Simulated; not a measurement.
# Neighbours in BaAu₂, shell by shell

BaAu₂, hexagonal, space group P6/mmm (No. 191), a = 4.876 Å and c = 4.245 Å. The picture shows the structure after relaxing cell and atoms with PBE.

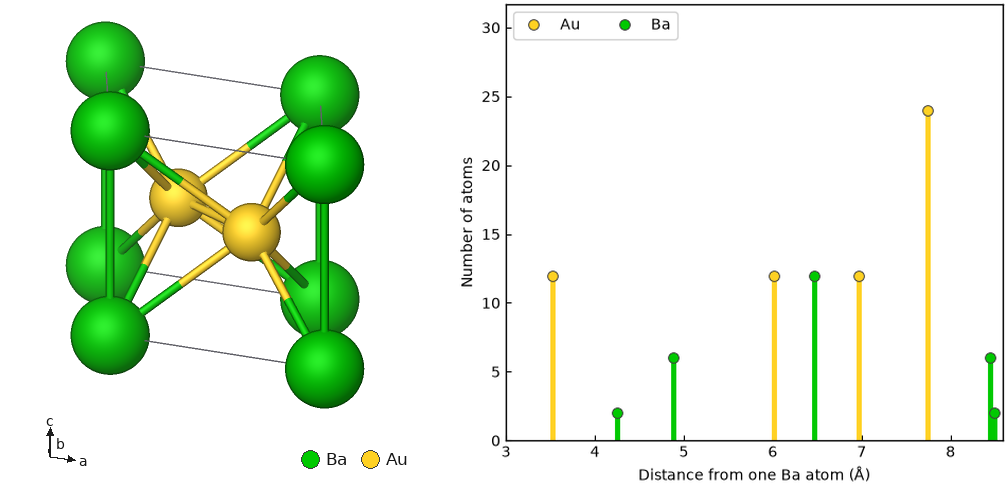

Counting outward from one Ba, the atoms come in shells: 12 Au at 3.53 Å, 2 Ba at 4.25 Å, 6 Ba at 4.88 Å and 12 Au at 6.02 Å. A pair distribution function has its peaks at these distances, each broadened by the atoms' motion. The nearest other Ba atoms lie 4.25 Å away, 1.20 times as far as the first shell.

| distance (Å) | element | atoms |
| --- | --- | --- |
| 3.526 | Au | 12 |
| 4.245 | Ba | 2 |
| 4.876 | Ba | 6 |
| 6.017 | Au | 12 |
| 6.465 | Ba | 12 |
| 6.963 | Au | 12 |
| 7.745 | Au | 24 |
| 8.446 | Ba | 6 |
| 8.491 | Ba | 2 |

Whether BaAu₂ takes this structure at room conditions isn't tested here.

Measured cost: 26 s on 1 thread of Arm Neoverse V2, shared host (cell relaxation, PBE, BaAu2, 3 atoms, k-mesh 9×9×9, cutoff 420 eV).
